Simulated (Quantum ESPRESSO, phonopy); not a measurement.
## AlN: static energy against volume, fitted and tested on a withheld row

The database entry behind the starting cell differs from later determinations by our own check (inner coordinate u about 0.002 short), so it need not match the best structure at ambient conditions.

System: AlN, 2 Al and 2 N in the cell, space group P6_3mc. From the study “Grüneisen parameters and expansion of AlN (P6_3mc)”.

Method: DFT LDA, scalar-relativistic, plane waves, GBRV ultrasoft pseudopotentials (Quantum ESPRESSO 7.5). Settings shared by all rows: cutoff 45 Ry. The q-mesh is coarse, and the expansion can converge slowly with it.

Results; the value marked ? is withheld:

```csv
volume (Å³/atom),static energy (meV/atom)
9.9484,6.54
10.102,1.64
10.256,0.00
10.41,?
10.564,5.65
10.769,15.34
```

Q: What static energy should the row at volume = 10.41 Å³/atom hold? Fit a suitable law to the other rows.

**Law.** Energy against volume follows the Birch–Murnaghan form, which is a polynomial in the Eulerian strain: second order (which fixes B′ at 4), a parabola in t = (V/10.41)^(−2/3) − 1. In symbols, E = c0 + c1 t + c2 t², with static energy in meV/atom.

**Fit.** Least squares on 5 rows gives c0 = 1.4123, c1 = -290.179 and c2 = 14895.9.

```csv
volume (Å³/atom),t,computed,fit,computed − fit
9.9484,0.030699,6.54,6.542,-0.002
10.102,0.020224,1.64,1.636,0.004
10.256,0.0099855,0.00,0.000,0.000
10.564,-0.0097423,5.65,5.653,-0.003
10.769,-0.02235,15.34,15.338,0.002
```

The slope vanishes at t = 0.00974, so the minimum lies at V = 10.41 × (1 + t)^(−3/2) = 10.26 Å³/atom. There B = V d²E/dV² = (4/9)(1 + t)² (d²E/dt²) / V = 211 GPa.

**Prediction.** At volume = 10.41 Å³/atom, t = 0, so the law predicts 1.412 meV/atom. The computed value is 1.41 meV/atom, within one unit of its last digit of the prediction. The row lies between fitted rows, so this is an interpolation. The miss is of the size of the rounding of the printed values.

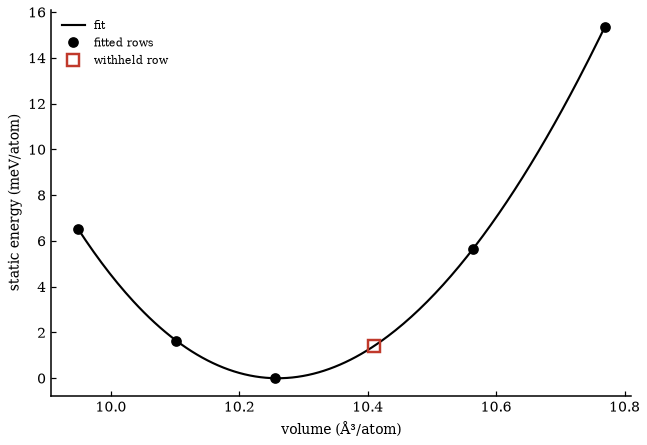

The rows, the fitted law and the withheld row.

Wall times in the study that this comes from, which may hold more runs than are used here (LDA, AlN, cutoff 45 Ry), on shared hosts:

| program | run | atoms | k-mesh | supercell | hardware | runs | wall time |
| --- | --- | --- | --- | --- | --- | --- | --- |
| Quantum ESPRESSO's pw.x | SCF | 4 | 6×6×4 | – | 8 MPI ranks of Intel Xeon 6975P-C (Granite Rapids) | 1 | 1.9 s |
| Quantum ESPRESSO's pw.x | cell relaxation | 4 | 9×9×6 | – | 8 MPI ranks of Intel Xeon 6975P-C (Granite Rapids) | 1 | 7.4 s |
| Quantum ESPRESSO's pw.x | SCF | 4 | 10×10×6 | – | 8 MPI ranks of Intel Xeon 6975P-C (Granite Rapids) | 6 | 2.5 to 3.2 s each |
| Quantum ESPRESSO's ph.x | phonons by linear response | 4 | 10×10×6 | – | 8 MPI ranks of Intel Xeon 6975P-C (Granite Rapids) | 6 | 26 to 30 s each |
| Quantum ESPRESSO's pw.x | SCF | 32 in the unit cell | 3×3×2 | 2×2×2 | 2 MPI ranks of Intel Xeon 6975P-C (Granite Rapids) | 7 | 99 s to 1.9 min each |
| Quantum ESPRESSO's pw.x | cell relaxation | 4 | 10×10×6 | – | 8 MPI ranks of Intel Xeon 6975P-C (Granite Rapids) | 5 | 5.8 to 6.6 s each |

Each time is that of one step. Some steps read the files of earlier runs, which need not all be listed here.

[Logs are printed without paths, hosts, clocks, repeated set-up lines and the standing remarks that a program may print on its own settings, such as how far it seeks lower states.]

[Hosts, paths, dates, database ids (printed as entryN), source tags and the programs' standing remarks are cut or masked in the printed files.]

[A step with changed settings may run another functional than the one named; its input shows which.]
